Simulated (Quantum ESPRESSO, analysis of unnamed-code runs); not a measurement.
# LiCl (Fm-3m):H_i (+1), modes by finite differences (Quantum ESPRESSO), part 2 of 2

Aim: the highest vibrational modes at H_i in LiCl (Fm-3m), charge +1, from forces under small displacements. Model: a cell of 54 host atoms with 1 H put in.

Quantum ESPRESSO 7.5; Quantum ESPRESSO plane-wave DFT, PBE, JTH 2.0 PBE potentials; relaxation and finite-displacement force constants of a defect supercell.

So far: The structure; Relaxation.

### 2. Relaxation (continued)

Level of this step: Quantum ESPRESSO plane-wave DFT, PBE, JTH 2.0 PBE potentials; relaxation of all atoms of a defect supercell at fixed charge in a uniform background (Quantum ESPRESSO).

Relaxation path (22 of 62):

| step | energy less that of the first step (eV) |
| --- | --- |
| 0 | 0.0000 |
| 3 | -1.7247 |
| 6 | -1.9804 |
| 9 | -2.0705 |
| 12 | -2.1069 |
| 15 | -2.1272 |
| 17 | -2.1494 |
| 20 | -2.2147 |
| 23 | -2.2984 |
| 26 | -2.3486 |
| 29 | -2.4197 |
| 32 | -2.4686 |
| 35 | -2.5031 |
| 38 | -2.5137 |
| 41 | -2.5200 |
| 44 | -2.5228 |
| 46 | -2.5243 |
| 49 | -2.5255 |
| 52 | -2.5268 |
| 55 | -2.5277 |
| 58 | -2.5286 |
| 61 | -2.5291 |

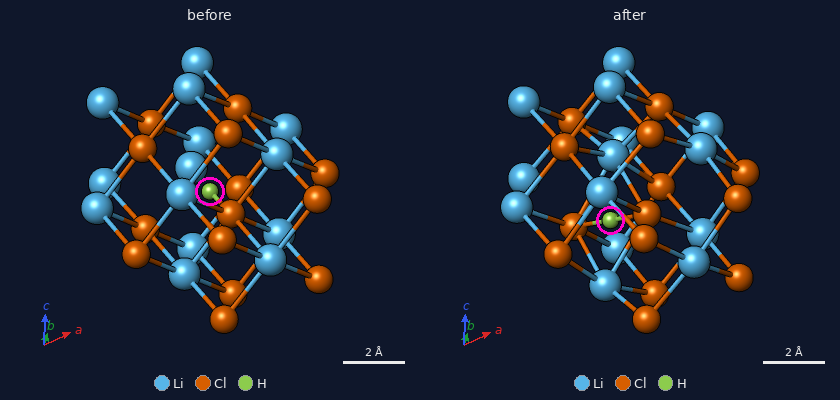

Before and after: the atoms that start within 5 Å of the centre. H55, which moves most, is ringed if it is among them.

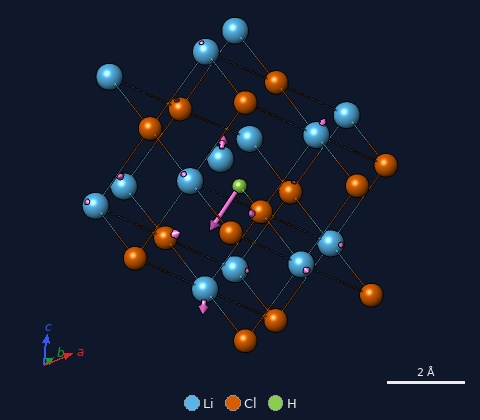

Displacements in the relaxation near the centre, scaled; the longest in the cell stands for 1.21 Å.

The atoms that moved most (Å):

| atom | dx | dy | dz | length |
| --- | --- | --- | --- | --- |
| H55 | -0.061 | -1.206 | -0.002 | 1.208 |
| Li35 | 0.299 | 0.279 | 0.013 | 0.409 |
| Li33 | -0.273 | -0.289 | 0.024 | 0.398 |
| Cl16 | -0.198 | 0.224 | -0.006 | 0.299 |
| Li47 | 0.025 | 0.206 | -0.017 | 0.208 |
| Cl28 | 0.152 | -0.140 | -0.005 | 0.207 |
| Li5 | 0.192 | 0.050 | -0.001 | 0.199 |
| Li3 | -0.017 | -0.196 | 0.007 | 0.197 |

First to last step the energy falls by 2.529 eV; the largest move, 1.21 Å, is that of H55.

### 3. Displaced atoms

Forces at +u and −u give one row of force constants by a central difference; the threshold is tighter, since small differences of forces are read.

5 atoms, the light atom and those nearest to it (Cl16, Cl28, Li33, Li35 and H55) are moved by ±0.015 Å along x, y and z, one at a time: 30 runs. The first:

pw.in

```
&CONTROL
  calculation = 'scf'
  prefix = 'pwscf'
  outdir = './tmp'
  pseudo_dir = './pseudo'
  tprnfor = .true.
  disk_io = 'low'
/
&SYSTEM
  ibrav = 0
  nat = 55
  ntyp = 3
  ecutwfc = 40
  ecutrho = 240
  nbnd = 143
  occupations = 'smearing'
  smearing = 'fd'
  degauss = 0.00073499
  tot_charge = 1
  nosym = .true.
/
&ELECTRONS
  conv_thr = 1d-09
  electron_maxstep = 100
  mixing_beta = 0.5
  startingpot = 'file'
  startingwfc = 'file'
/
ATOMIC_SPECIES
Li     6.9400 Li.GGA_PBE-JTH.UPF
Cl    35.4500 Cl.GGA_PBE-JTH.UPF
H      1.0080 H.GGA_PBE-JTH.UPF
CELL_PARAMETERS angstrom
   0.0000000000    7.7150124593    7.7150124593
   7.7150124593    0.0000000000    7.7150124593
   7.7150124593    7.7150124593    0.0000000000
ATOMIC_POSITIONS crystal
Li     0.0003297116   -0.0007642149    0.0013409670
Cl     0.1665648393    0.1585911123    0.1731372703
[... 9 atom lines left out ...]
Cl     0.1687244489    0.4971548617    0.8382647443
[... 3 atom lines left out ...]
Cl     0.1951103935    0.8042912928    0.5022744114
[... 11 atom lines left out ...]
Cl     0.4812703353    0.5178218525    0.5012632458
[... 5 atom lines left out ...]
Cl     0.5023667267    0.8307410359    0.5044304658
Li     0.3340954383    0.6659209454    0.7064407827
[... 19 atom lines left out ...]
H      0.3393143206    0.6600248407    0.5014999463
K_POINTS gamma
```

Launch:

```bash
$ OMP_NUM_THREADS=1 mpirun -n 4 pw.x -in pw.in > pw.out
```

The program printed:

```text
[shortened: banners, details of potentials and solvers, and blank lines are left out]
[banner, memory and clock lines left out]
     file Li.GGA_PBE-JTH.UPF: wavefunction(s)  1S 2S 0S 2P 0P renormalized
     file Cl.GGA_PBE-JTH.UPF: wavefunction(s)  3S 0S 3P 0P renormalized
     file H.GGA_PBE-JTH.UPF: wavefunction(s)  1S 0S 0P renormalized
     gamma-point specific algorithms are used
     bravais-lattice index     =            0
     lattice parameter (alat)  =      20.6182  a.u.
     unit-cell volume          =    6197.7848 (a.u.)^3
     number of atoms/cell      =           55
     number of atomic types    =            3
     number of electrons       =       270.00
     number of Kohn-Sham states=          143
     kinetic-energy cutoff     =      40.0000  Ry
     charge density cutoff     =     240.0000  Ry
     scf convergence threshold =      1.0E-09
     mixing beta               =       0.5000
     number of iterations used =            8  plain     mixing
[...]
./tmp/pwscf.save/charge-density
     Checking if some PAW data can be deallocated...
     Self-consistent Calculation
     iteration #  1     ecut=    40.00 Ry     beta= 0.50
     total energy              =   -2556.64961380 Ry
     estimated scf accuracy    <       0.01627483 Ry
     iteration #  2     ecut=    40.00 Ry     beta= 0.50
[...]
total energy              =   -2556.65387180 Ry
     estimated scf accuracy    <          5.9E-09 Ry
     iteration #  9     ecut=    40.00 Ry     beta= 0.50
[...]
k = 0.0000 0.0000 0.0000 ( 13235 PWs)   bands (ev):
   -41.8765 -41.8577 -41.8432 -41.8302 -41.8154 -41.8082 -41.7632 -41.7448
[...]
the Fermi energy is     2.5741 ev
!    total energy              =   -2556.65387180 Ry
[...]
estimated scf accuracy    <          1.8E-10 Ry
[...]
convergence has been achieved in   9 iterations
     Forces acting on atoms (cartesian axes, Ry/au):
     atom    1 type  1   force =    -0.00028487    0.00004011    0.00003993
[...]
Total force =     0.004705     Total SCF correction =     0.000039
```

Force on H55 when it is itself moved (eV/Å):

| move | Fx | Fy | Fz |
| --- | --- | --- | --- |
| −x | 0.0529 | -0.0118 | -0.0016 |
| +x | -0.0442 | -0.0124 | -0.0017 |
| −y | 0.0047 | 0.0365 | -0.0016 |
| +y | 0.0041 | -0.0606 | -0.0016 |
| −z | 0.0042 | -0.0120 | 0.0273 |
| +z | 0.0042 | -0.0120 | -0.0306 |

### 4. The modes

The force constants among the moved atoms are symmetrised, corrected on the diagonal by the sum over all atoms, weighted by the masses and diagonalised.

Frequencies (cm⁻¹): 69, 110, 112, 119, 123, 170, 171, 292, 295, 312, 337, 342, 729, 947, 953.

The highest, neighbours within 1.3 cm⁻¹ together:

| mode (cm⁻¹) | modes | mostly on | share |
| --- | --- | --- | --- |
| 953 | 1 | H55 | 0.95 |
| 947 | 1 | H55 | 0.98 |
| 729 | 1 | H55 | 0.98 |
| 342 | 1 | 2 Cl atoms | 0.79 |
| 337 | 1 | 2 Li atoms | 0.80 |
| 312 | 1 | 2 Li atoms | 1.00 |
| 295 | 1 | 2 Li atoms | 0.97 |
| 292 | 1 | 2 Li atoms | 0.96 |

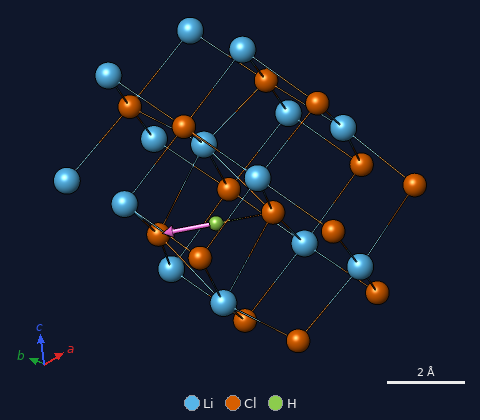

Displacements in the mode at 953 cm⁻¹; arrows are exaggerated.

With one mass changed (modes that lie mostly on that atom and can be followed):

| atom | new mass (u) | mode (cm⁻¹) | with the new mass (cm⁻¹) | old over new |
| --- | --- | --- | --- | --- |
| H55 | 2.014 | 953 | 690 | 1.380 |
| H55 | 2.014 | 947 | 677 | 1.398 |
| H55 | 2.014 | 729 | 521 | 1.400 |

### 5. What came out

| Property | Result |
| --- | --- |
| atoms displaced | 5 |
| highest modes | 953, 947, 729, 342 cm⁻¹ |
| highest mode lies on | H55, share 0.95 |

**Reading.** The highest mode lies at 953 cm⁻¹, with a share of 0.95 on H55. In the relaxed cell the nearest neighbours of H55 are Cl28 at 1.55 Å, Cl16 at 1.56 Å and Li33 at 2.24 Å. A mass of 2.01 u on H55 moves the 953 cm⁻¹ mode to 690 cm⁻¹, a ratio of 1.380 against 1.414 for the atom alone on a fixed wall. The host's spectrum isn't part of this session; modes inside it are discrete here only because the other atoms are held. Limits: harmonic modes at zero temperature, one cell at the zone centre, and PBE's own bond lengths, which move frequencies by a few per cent; hydrogen in a bridge or a short hydrogen bond is strongly anharmonic, and modes on the outer displaced atoms depend on the cut.

[Logs are printed without paths, hosts, clocks, repeated set-up lines and the standing remarks that a program may print on its own settings, such as how far it seeks lower states.]

[Hosts, paths, dates, database ids (printed as entryN), source tags and the programs' standing remarks are cut or masked in the printed files.]
